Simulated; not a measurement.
Geometry relaxation, with input and output: YAl3N4 (part 1 of 3)

The run: geometry relaxation of YAl3N4 (Cmc2₁, 16 atoms in the cell). Method and program: DFT r2SCAN, scalar-relativistic, plane waves, PAW, no spin polarisation.

The structure derives from a Materials Project entry. It belongs to a series of runs on one base structure; here: 2 of 8 Al sites taken by Y, cell and atoms relaxed.

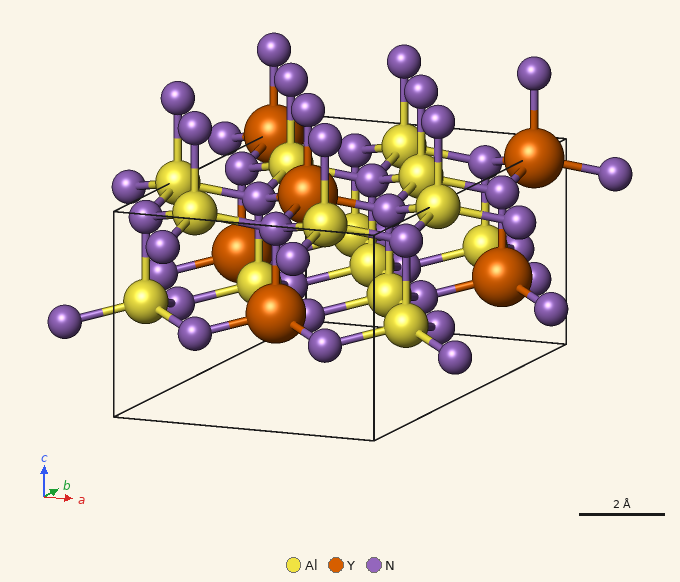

Figure 1. The input geometry (ball-and-stick view of the cell 2 times as large as that of the calculation, set on its symmetry axes, seen slightly off an axis; bonded neighbours outside the cell are drawn too). Near neighbours in the crystal (not all of them lie inside the picture): Al has 4 N at 1.98 to 2.04 Å; Y has 4 N at 1.98 to 2.04 Å; N has 3 Al at 1.98 to 2.04 Å and 1 Y at 1.98 Å; N has 4 Al at 1.98 to 2.04 Å; N has 2 Al at 1.98 Å and 2 Y at 1.98 to 2.04 Å.

### Results in brief

```tsv
quantity	value
outcome	converged
space group (tolerance 0.01 Å)	Cmc2₁ (36)
electrons treated	80
free energy	−14064.7924 eV
Fermi energy	9.616 eV
gap on the k-point mesh	3.32 eV
pressure	0.02 GPa
final volume	192.13 Å³
largest force (length of the vector) at the end	0.007 eV/Å
final cell	a = 5.132 Å, b = 6.517 Å, c = 6.517 Å, α = 118.18°, β = 90.00°, γ = 90.00°
hardware	2 threads of Intel Xeon @ 2.50GHz (Skylake/Cascade Lake), 192 GiB of memory available, shared host
wall time	9 min (CPU time 18 min)
peak memory	1.2 GiB
```

### The input
```yaml
crystal:
  lattice:
    - [0.0, 0.0, 4.96039338]
    - [-6.6692092957, 0.0, 0.0]
    - [3.3346046479, -5.7757046733, 0.0]
  atoms:
    - { symbol: Al, position: [0.4844215815, 0.1666666667, 0.3333333333] }
    - { symbol: Al, position: [0.4844215815, 0.1666666667, 0.8333333333] }
    - { symbol: "Y", position: [0.4844215815, 0.6666666667, 0.3333333333] }
    - { symbol: Al, position: [0.4844215815, 0.6666666667, 0.8333333333] }
    - { symbol: Al, position: [0.9844215815, 0.3333333333, 0.1666666667] }
    - { symbol: Al, position: [0.9844215815, 0.3333333333, 0.6666666667] }
    - { symbol: "Y", position: [0.9844215815, 0.8333333333, 0.1666666667] }
    - { symbol: Al, position: [0.9844215815, 0.8333333333, 0.6666666667] }
    - { symbol: "N", position: [0.8955784185, 0.1666666667, 0.3333333333] }
    - { symbol: "N", position: [0.8955784185, 0.1666666667, 0.8333333333] }
    - { symbol: "N", position: [0.8955784185, 0.6666666667, 0.3333333333] }
    - { symbol: "N", position: [0.8955784185, 0.6666666667, 0.8333333333] }
    - { symbol: "N", position: [0.3955784185, 0.3333333333, 0.1666666667] }
    - { symbol: "N", position: [0.3955784185, 0.3333333333, 0.6666666667] }
    - { symbol: "N", position: [0.3955784185, 0.8333333333, 0.1666666667] }
    - { symbol: "N", position: [0.3955784185, 0.8333333333, 0.6666666667] }
basis:
  ecutwfc: 500
kpoints:
  mp_grid: { grid: [6, 6, 6] }
hamiltonian:
  xc: r2scan
scf:
  occupations: { method: gaussian, width: 0.02 }
output:
  forces: true
  stress: true
  eigenvalues: true
relax:
  adjacent_minimum: "off"
  f_tol: 0.015
  max_steps: 60
  cell: { stress_tol: 0.15 }
```

Command:
```bash
dft run input.yaml --threads 2 --pin off --max-ram 5120MiB --backend cpu --events-out ev --progress --plain --runs-dir out
```

### The program's output
```
Engine: dft, x86_64-unknown-linux-gnu
Pseudopotentials: kind: paw
Pseudopotential: Al, paw, valence charge 3, recommended cutoff 500 eV (meta_gga), Al.paw
Pseudopotential: Y, paw, valence charge 11, recommended cutoff 500 eV (meta_gga), Y.paw
Pseudopotential: N, paw, valence charge 5, recommended cutoff 500 eV (meta_gga), N.paw
Functional definition: r2SCAN
  parameter k0 = 0.174
  parameter k1 = 0.065
  parameter a1 = 4.9479
  exchange = r2scan_x(k0 = k0, k1 = k1, a1 = a1)
  correlation = r2scan_c
Crystal: 16 atoms, lattice volume = 191.071 Å³
Basis set: ecut = 500 eV, 4819 PW (Γ), exchange–correlation on 160×200×200 points (64 copies of the dense FFT grid, shifted against one another)
Bands: 56, of which v1, the nominal top of the filled ones, is band 40 counted from 1 (39 counted from 0)
Symmetry: 4 space group operations
Space group: Cmc21 (ITA 36), of the structure as read, at distance tolerance 5.8e-5 Å
k-points: 52 of 216 (time reversal used)
Non-local potential: Al, projectors of the file, l = 0: 2, l = 1: 2, l = 2: 1
Non-local potential: Y, projectors of the file, l = 0: 3, l = 1: 2, l = 2: 2, l = 3: 1
Non-local potential: N, projectors of the file, l = 0: 2, l = 1: 2, l = 2: 1
PAW form: soft (Blöchl's): semilocal exchange-correlation on the pseudo side does not see the compensation charge
PAW frozen core: Al, regenerated for the run's functional (the file was generated under x = pbe(κ = 0.804, μ = 0.2195149727645171), c = pbe(β = 0.06672455060314922))
PAW frozen core: Y, regenerated for the run's functional (the file was generated under x = pbe(κ = 0.804, μ = 0.2195149727645171), c = pbe(β = 0.06672455060314922))
PAW frozen core: N, regenerated for the run's functional (the file was generated under x = pbe(κ = 0.804, μ = 0.2195149727645171), c = pbe(β = 0.06672455060314922))
PAW one-centre angular grid: Al, 302 points (default); XC on 160 Gauss nodes
PAW one-centre angular grid: Y, 590 points (default); XC on 160 Gauss nodes
PAW one-centre angular grid: N, 302 points (default); XC on 160 Gauss nodes
Initial density: superposition of atomic densities (neutral atoms: chi_scale 0, normalization atom), corrected by the library's trained network
Initial wavefunctions: pseudopotential atomic-orbital guess
Functional: x = r2scan, c = r2scan; τ floored in thin density (d = 2e-4 eV/Å³)
SCF iter   1: F=—  HF=-14058.631944 eV  |F-HF|=—  |Δ(HF+E_count)|=         —  Δρ=7.56e-3  dr2=1.08e-1  dr2_τ=1.17e0  ethr=1.77e-3  ⟨swp⟩=6.3  Hψ=12760  notcnv=0  defer=125
preconditioner: auto → Resta (q_TF=auto, 2.360 Å⁻¹)  ε∞=3.6  [insulator: Δε(μ)=3.179 eV  Ē_g=14.505 eV  σ=0.020 eV  W_gap=1.00  n_scr=44 (ndim 8)  ℏωp=23.4 eV  f_vac=0.000  D(μ)=0.00/eV (n_scr^D=0)  ε∞_Penn≈3.6]
SCF iter   2: F=—  HF=-14059.212269 eV  |F-HF|=—  |Δ(HF+E_count)|=   5.80e-1  Δρ=5.17e-3  dr2=3.68e-2  dr2_τ=1.50e-3  ethr=1.35e-4  ⟨swp⟩=3.0  Hψ=6130  notcnv=0  defer=495
SCF iter   3: F=—  HF=-14059.208068 eV  |F-HF|=—  |Δ(HF+E_count)|=   4.20e-3  Δρ=1.07e-3  dr2=1.83e-3  dr2_τ=4.73e-4  ethr=4.60e-5  ⟨swp⟩=2.0  Hψ=4197  notcnv=0  defer=495
SCF iter   4: F=—  HF=-14059.208043 eV  |F-HF|=—  |Δ(HF+E_count)|=   2.46e-5  Δρ=5.15e-4  dr2=4.96e-4  dr2_τ=1.13e-4  ethr=2.29e-6  ⟨swp⟩=2.0  Hψ=4308  notcnv=0  defer=495
SCF iter   5: F=—  HF=-14059.207949 eV  |F-HF|=—  |Δ(HF+E_count)|=   9.41e-5  Δρ=1.43e-4  dr2=4.03e-5  dr2_τ=1.49e-6  ethr=6.20e-7  ⟨swp⟩=2.0  Hψ=3978  notcnv=0  defer=495
SCF iter   6: F=—  HF=-14059.207855 eV  |F-HF|=—  |Δ(HF+E_count)|=   9.36e-5  Δρ=3.66e-5  dr2=2.28e-6  dr2_τ=2.04e-7  ethr=5.03e-8  ⟨swp⟩=2.0  Hψ=3908  notcnv=0  defer=495
SCF iter   7: F=-14059.207856 eV  HF=-14059.207856 eV  |F-HF|=2.68e-8  |Δ(HF+E_count)|=   1.13e-7  Δρ=6.35e-6  dr2=9.03e-8  dr2_τ=8.73e-9  ethr=1.25e-10  ⟨swp⟩=11.9  Hψ=15654  notcnv=0
SCF 1 converged in 7 iterations: F = -14059.207856 eV  dr2 = 9.03e-8
  greatest PAW one-centre occupation: 0.997 electrons in one spin orbital (limit 2), on the Y atom at site 6 (counted from 0), in its partial waves of l = 0
relax step   1: F+E_penalty+E_count = -14059.20785553 eV  Δ(F+E_penalty+E_count) = +0.000e0 eV  max|allowed force component| = 6.329e0 eV/Å  Δτ_max = 0.0000 Å  P = +9.845 GPa  Ω = 191.071 Å³  (7 SCF iters, dr2 threshold 1.00e-7 eV, accepted)
Crystal: 16 atoms, lattice volume = 198.760 Å³
Basis set: ecut = 500 eV, 5071 PW (Γ), exchange–correlation on 160×200×200 points (64 copies of the dense FFT grid, shifted against one another)
Initial density: handed on by an earlier stage of this run
Initial wavefunctions: those handed on with the density
SCF iter   1: F=—  HF=-14063.975610 eV  |F-HF|=—  |Δ(HF+E_count)|=         —  Δρ=2.73e-2  dr2=3.11e0  dr2_τ=5.97e0  ethr=3.10e-3  ⟨swp⟩=6.5  Hψ=11478  notcnv=0  defer=102
preconditioner: auto → Resta (q_TF=auto, 2.344 Å⁻¹)  ε∞=3.6  [insulator: Δε(μ)=2.837 eV  Ē_g=14.145 eV  σ=0.020 eV  W_gap=1.00  n_scr=44 (ndim 8)  ℏωp=23.0 eV  f_vac=0.000  D(μ)=0.00/eV (n_scr^D=0)  ε∞_Penn≈3.6]
SCF iter   2: F=—  HF=-14064.026383 eV  |F-HF|=—  |Δ(HF+E_count)|=   5.08e-2  Δρ=1.21e-2  dr2=4.43e-1  dr2_τ=3.16e-2  ethr=3.10e-3  ⟨swp⟩=2.8  Hψ=4692  notcnv=0  defer=495
SCF iter   3: F=—  HF=-14063.928034 eV  |F-HF|=—  |Δ(HF+E_count)|=   9.83e-2  Δρ=4.59e-3  dr2=4.28e-2  dr2_τ=9.76e-3  ethr=5.54e-4  ⟨swp⟩=3.0  Hψ=4344  notcnv=0  defer=495
SCF iter   4: F=—  HF=-14063.922401 eV  |F-HF|=—  |Δ(HF+E_count)|=   5.63e-3  Δρ=1.39e-3  dr2=2.84e-3  dr2_τ=1.73e-4  ethr=5.35e-5  ⟨swp⟩=2.8  Hψ=4313  notcnv=0  defer=495
SCF iter   5: F=—  HF=-14063.923312 eV  |F-HF|=—  |Δ(HF+E_count)|=   9.11e-4  Δρ=4.06e-4  dr2=3.24e-4  dr2_τ=6.29e-5  ethr=3.55e-6  ⟨swp⟩=2.0  Hψ=4296  notcnv=0  defer=495
SCF iter   6: F=—  HF=-14063.923189 eV  |F-HF|=—  |Δ(HF+E_count)|=   1.23e-4  Δρ=1.23e-4  dr2=2.62e-5  dr2_τ=3.97e-6  ethr=4.05e-7  ⟨swp⟩=2.0  Hψ=4406  notcnv=0  defer=495
SCF iter   7: F=—  HF=-14063.923191 eV  |F-HF|=—  |Δ(HF+E_count)|=   1.83e-6  Δρ=3.61e-5  dr2=2.30e-6  dr2_τ=2.53e-7  ethr=3.27e-8  ⟨swp⟩=2.0  Hψ=4043  notcnv=0  defer=495
SCF iter   8: F=-14063.923192 eV  HF=-14063.923192 eV  |F-HF|=1.46e-8  |Δ(HF+E_count)|=   1.25e-6  Δρ=7.44e-6  dr2=1.08e-7  dr2_τ=1.17e-8  ethr=2.00e-9  ⟨swp⟩=13.9  Hψ=15677  notcnv=0
SCF 2 converged in 8 iterations: F = -14063.923192 eV  dr2 = 1.08e-7
relax step   2: F+E_penalty+E_count = -14063.92319213 eV  Δ(F+E_penalty+E_count) = -4.715e0 eV  max|allowed force component| = 1.076e0 eV/Å  Δτ_max = 0.1966 Å  P = -4.779 GPa  Ω = 198.760 Å³  energy of the carried Pulay correction = -2.083e-3 eV  (8 SCF iters, dr2 threshold 1.60e-6 eV, accepted)
Crystal: 16 atoms, lattice volume = 192.675 Å³
Basis set: ecut = 500 eV, 4843 PW (Γ), exchange–correlation on 160×200×200 points (64 copies of the dense FFT grid, shifted against one another)
iter 1 solved again at ethr=7.21e-4 eV; its pass at ethr=3.10e-3 eV (dr2=5.77e-1 eV) is discarded
SCF iter   1: F=—  HF=-14064.719205 eV  |F-HF|=—  |Δ(HF+E_count)|=         —  Δρ=1.55e-2  dr2=5.86e-1  dr2_τ=1.76e0  ethr=7.21e-4  ⟨swp⟩=3.6  Hψ=13601  notcnv=0
preconditioner: auto → Resta (q_TF=auto, 2.357 Å⁻¹)  ε∞=3.6  [insulator: Δε(μ)=3.362 eV  Ē_g=14.400 eV  σ=0.020 eV  W_gap=1.00  n_scr=44 (ndim 8)  ℏωp=23.3 eV  f_vac=0.000  D(μ)=0.00/eV (n_scr^D=0)  ε∞_Penn≈3.6]
SCF iter   2: F=—  HF=-14064.661355 eV  |F-HF|=—  |Δ(HF+E_count)|=   5.78e-2  Δρ=6.66e-3  dr2=6.88e-2  dr2_τ=1.20e-2  ethr=7.21e-4  ⟨swp⟩=3.4  Hψ=5684  notcnv=0  defer=17
SCF iter   3: F=—  HF=-14064.655432 eV  |F-HF|=—  |Δ(HF+E_count)|=   5.92e-3  Δρ=2.74e-3  dr2=1.03e-2  dr2_τ=1.25e-3  ethr=8.60e-5  ⟨swp⟩=4.3  Hψ=5540  notcnv=0  defer=63
SCF iter   4: F=—  HF=-14064.656221 eV  |F-HF|=—  |Δ(HF+E_count)|=   7.90e-4  Δρ=6.23e-4  dr2=5.77e-4  dr2_τ=9.26e-5  ethr=1.28e-5  ⟨swp⟩=3.1  Hψ=5335  notcnv=0  defer=90
SCF iter   5: F=—  HF=-14064.656332 eV  |F-HF|=—  |Δ(HF+E_count)|=   1.11e-4  Δρ=2.34e-4  dr2=8.58e-5  dr2_τ=1.63e-5  ethr=7.21e-7  ⟨swp⟩=2.0  Hψ=4404  notcnv=0  defer=90
SCF iter   6: F=—  HF=-14064.656348 eV  |F-HF|=—  |Δ(HF+E_count)|=   1.55e-5  Δρ=5.48e-5  dr2=3.80e-6  dr2_τ=5.03e-7  ethr=1.07e-7  ⟨swp⟩=2.0  Hψ=4336  notcnv=0  defer=90
SCF iter   7: F=-14064.656350 eV  HF=-14064.656350 eV  |F-HF|=1.79e-8  |Δ(HF+E_count)|=   2.31e-6  Δρ=1.30e-5  dr2=2.49e-7  dr2_τ=3.46e-8  ethr=2.00e-9  ⟨swp⟩=9.5  Hψ=14287  notcnv=0
SCF 3 converged in 7 iterations: F = -14064.656350 eV  dr2 = 2.49e-7
  greatest PAW one-centre occupation: 0.996 electrons in one spin orbital (limit 2), on the Y atom at site 6 (counted from 0), in its partial waves of l = 0
relax step   3: F+E_penalty+E_count = -14064.65635022 eV  Δ(F+E_penalty+E_count) = -7.332e-1 eV  max|allowed force component| = 5.104e-1 eV/Å  Δτ_max = 0.0852 Å  P = -0.192 GPa  Ω = 192.675 Å³  energy of the carried Pulay correction = -4.413e-4 eV  (7 SCF iters, dr2 threshold 1.60e-6 eV, accepted)
Crystal: 16 atoms, lattice volume = 193.549 Å³
Basis set: ecut = 500 eV, 4907 PW (Γ), exchange–correlation on 160×200×200 points (64 copies of the dense FFT grid, shifted against one another)
iter 1 solved again at ethr=2.20e-4 eV; its pass at ethr=3.10e-3 eV (dr2=1.76e-1 eV) is discarded
SCF iter   1: F=—  HF=-14064.725267 eV  |F-HF|=—  |Δ(HF+E_count)|=         —  Δρ=8.99e-3  dr2=1.79e-1  dr2_τ=1.00e0  ethr=2.20e-4  ⟨swp⟩=4.1  Hψ=13759  notcnv=0
preconditioner: auto → Resta (q_TF=auto, 2.355 Å⁻¹)  ε∞=3.7  [insulator: Δε(μ)=3.266 eV  Ē_g=14.281 eV  σ=0.020 eV  W_gap=1.00  n_scr=44 (ndim 8)  ℏωp=23.3 eV  f_vac=0.000  D(μ)=0.00/eV (n_scr^D=0)  ε∞_Penn≈3.7]
SCF iter   2: F=—  HF=-14064.778766 eV  |F-HF|=—  |Δ(HF+E_count)|=   5.35e-2  Δρ=5.10e-3  dr2=4.76e-2  dr2_τ=2.13e-3  ethr=2.20e-4  ⟨swp⟩=4.1  Hψ=5852  notcnv=0  defer=9
SCF iter   3: F=—  HF=-14064.772116 eV  |F-HF|=—  |Δ(HF+E_count)|=   6.65e-3  Δρ=1.90e-3  dr2=6.14e-3  dr2_τ=1.29e-3  ethr=5.95e-5  ⟨swp⟩=3.5  Hψ=5501  notcnv=0  defer=52
SCF iter   4: F=—  HF=-14064.771750 eV  |F-HF|=—  |Δ(HF+E_count)|=   3.66e-4  Δρ=5.19e-4  dr2=3.46e-4  dr2_τ=3.98e-5  ethr=7.67e-6  ⟨swp⟩=2.1  Hψ=5008  notcnv=0  defer=90
SCF iter   5: F=—  HF=-14064.771934 eV  |F-HF|=—  |Δ(HF+E_count)|=   1.83e-4  Δρ=1.35e-4  dr2=3.13e-5  dr2_τ=5.33e-6  ethr=4.33e-7  ⟨swp⟩=2.0  Hψ=4766  notcnv=0  defer=90
SCF iter   6: F=—  HF=-14064.771941 eV  |F-HF|=—  |Δ(HF+E_count)|=   7.89e-6  Δρ=5.02e-5  dr2=4.35e-6  dr2_τ=9.68e-7  ethr=3.91e-8  ⟨swp⟩=2.0  Hψ=4452  notcnv=0  defer=90
SCF iter   7: F=-14064.771941 eV  HF=-14064.771941 eV  |F-HF|=1.44e-7  |Δ(HF+E_count)|=   3.59e-7  Δρ=1.47e-5  dr2=2.63e-7  dr2_τ=2.84e-8  ethr=2.00e-9  ⟨swp⟩=9.0  Hψ=13886  notcnv=0
SCF 4 converged in 7 iterations: F = -14064.771941 eV  dr2 = 2.63e-7
relax step   4: F+E_penalty+E_count = -14064.77194128 eV  Δ(F+E_penalty+E_count) = -1.156e-1 eV  max|allowed force component| = 1.856e-1 eV/Å  Δτ_max = 0.0839 Å  P = -1.265 GPa  Ω = 193.549 Å³  energy of the carried Pulay correction = -6.804e-4 eV  (7 SCF iters, dr2 threshold 1.60e-6 eV, accepted)
Crystal: 16 atoms, lattice volume = 191.817 Å³
Basis set: ecut = 500 eV, 4859 PW (Γ), exchange–correlation on 160×200×200 points (64 copies of the dense FFT grid, shifted against one another)
iter 1 solved again at ethr=3.28e-5 eV; its pass at ethr=3.10e-3 eV (dr2=2.62e-2 eV) is discarded
SCF iter   1: F=—  HF=-14064.743982 eV  |F-HF|=—  |Δ(HF+E_count)|=         —  Δρ=3.96e-3  dr2=2.63e-2  dr2_τ=1.89e-1  ethr=3.28e-5  ⟨swp⟩=4.5  Hψ=13384  notcnv=0  defer=1
preconditioner: auto → Resta (q_TF=auto, 2.358 Å⁻¹)  ε∞=3.7  [insulator: Δε(μ)=3.368 eV  Ē_g=14.350 eV  σ=0.020 eV  W_gap=1.00  n_scr=44 (ndim 8)  ℏωp=23.4 eV  f_vac=0.000  D(μ)=0.00/eV (n_scr^D=0)  ε∞_Penn≈3.7]
SCF iter   2: F=—  HF=-14064.779520 eV  |F-HF|=—  |Δ(HF+E_count)|=   3.55e-2  Δρ=2.08e-3  dr2=5.83e-3  dr2_τ=5.18e-4  ethr=3.28e-5  ⟨swp⟩=2.7  Hψ=5864  notcnv=0  defer=12
SCF iter   3: F=—  HF=-14064.778834 eV  |F-HF|=—  |Δ(HF+E_count)|=   6.86e-4  Δρ=5.99e-4  dr2=6.91e-4  dr2_τ=1.20e-4  ethr=7.29e-6  ⟨swp⟩=2.9  Hψ=5392  notcnv=0  defer=12
SCF iter   4: F=—  HF=-14064.778747 eV  |F-HF|=—  |Δ(HF+E_count)|=   8.70e-5  Δρ=1.64e-4  dr2=4.20e-5  dr2_τ=5.40e-6  ethr=8.63e-7  ⟨swp⟩=2.4  Hψ=4306  notcnv=0  defer=12
SCF iter   5: F=—  HF=-14064.778759 eV  |F-HF|=—  |Δ(HF+E_count)|=   1.24e-5  Δρ=6.49e-5  dr2=8.23e-6  dr2_τ=1.50e-6  ethr=5.26e-8  ⟨swp⟩=2.0  Hψ=4320  notcnv=0  defer=12
SCF iter   6: F=-14064.778759 eV  HF=-14064.778759 eV  |F-HF|=2.36e-8  |Δ(HF+E_count)|=   4.41e-7  Δρ=1.67e-5  dr2=4.39e-7  dr2_τ=7.51e-8  ethr=2.00e-9  ⟨swp⟩=7.3  Hψ=14327  notcnv=0
SCF 5 converged in 6 iterations: F = -14064.778759 eV  dr2 = 4.39e-7
```
